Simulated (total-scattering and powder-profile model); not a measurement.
# Ripples and resolution in the pair distribution function of TiAu

TiAu (space group Pm3̄m, No. 221), with a = 3.254 Å. G(r) was computed from the structure for neutrons, with the data cut at Q = 8, 16 and 40 Å⁻¹.

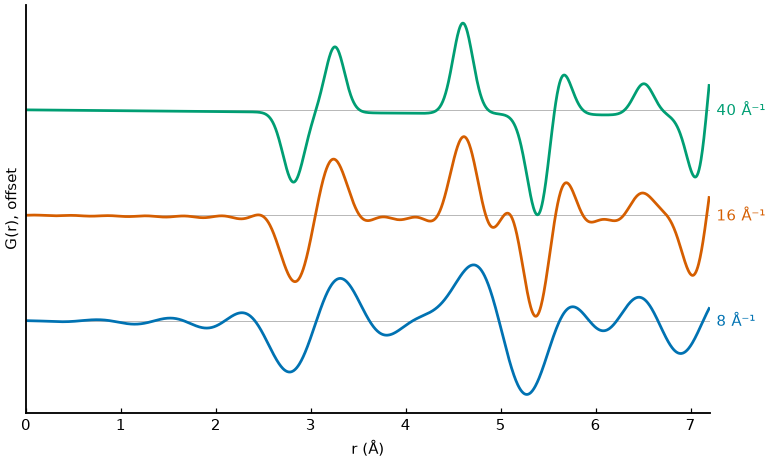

Two distances can be told apart only if they differ by about π/Q_max, which is 0.39 Å at 8 Å⁻¹ and 0.08 Å at 40 Å⁻¹. Thermal motion sets another limit: the pairs at the first distance alone give a peak about 0.26 Å wide, however far the data go. The cut also leaves ripples around every peak, with a period of about 2π/Q_max, 0.79 Å in the lowest curve. They are no distances, though they look like small peaks.
